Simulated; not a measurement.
A periodic structure is given below.

```xyz
8
Lattice="5.7318 0.0000 0.0000 0.0000 5.7318 0.0000 0.0000 0.0000 5.7318" Properties=species:S:1:pos:R:3 pbc="T T T"
Zn    0.0000    0.0000    0.0000
Se    1.4329    1.4329    4.2988
Zn    0.0000    2.8659    2.8659
Se    1.4329    4.2988    1.4329
Zn    2.8659    0.0000    2.8659
Se    4.2988    1.4329    1.4329
Zn    2.8659    2.8659    0.0000
Se    4.2988    4.2988    4.2988
```

> What does this file describe?

The formula is ZnSe. Space group F-43m (No. 216), lattice face-centred cubic. This arrangement goes by the name zinc blende (sphalerite type). Cell content 4 Zn, 4 Se; Z = 4. Each Zn is bonded to four Se in a tetrahedral arrangement at 2.48 Å. Se is coordinated by four Zn in a tetrahedral arrangement at 2.48 Å. The bonds build a three-dimensional framework.

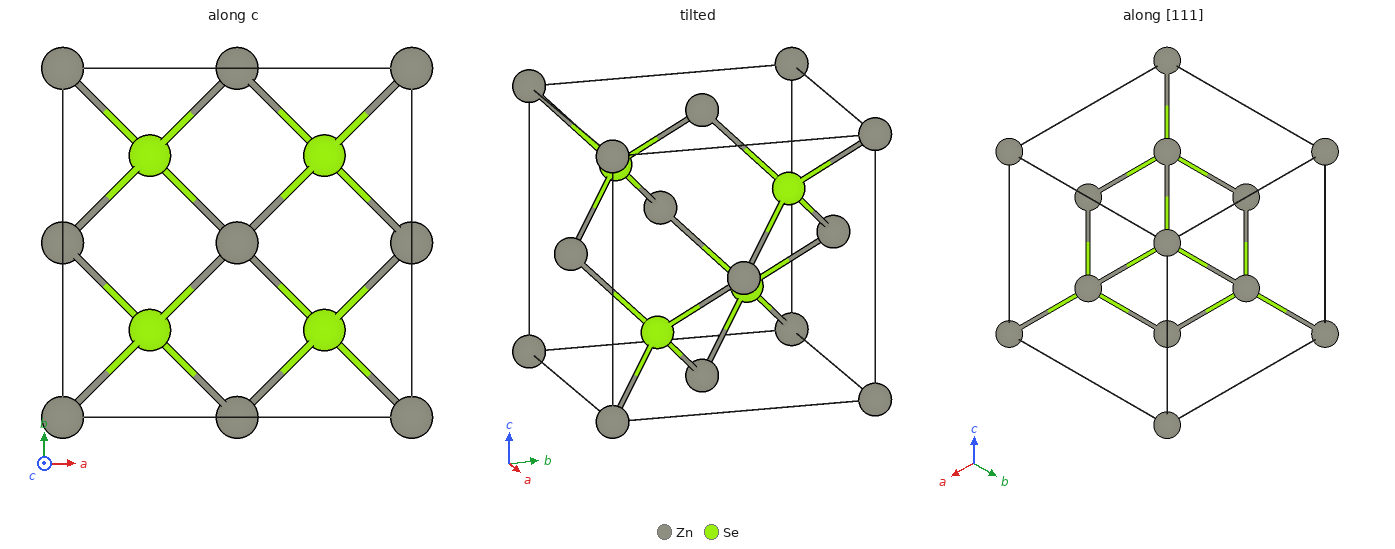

The figure gives a ball-and-stick picture of the atoms, viewed along the c axis, slightly off an axis and along [111]. The lines enclose the conventional unit cell; boundary atoms appear with their images. Colours: zinc grey, selenium green.

The structure comes from a structure based on an entry of the Materials Project. A relaxation with the program, DFT PBE, scalar-relativistic, plane waves, PAW gave the geometry drawn.

Cost: a run of the PBE cell relaxation behind this (2 atoms in its input) took 3.2 s of wall time on 4 threads of Arm Neoverse V1, with a peak memory of 0.37 GiB. Command: `dft run input.yaml --threads 4 --pin off --max-ram 8192MiB --backend cpu --events-out ev --progress --plain --runs-dir out`. The host was shared, and the program was a development build.
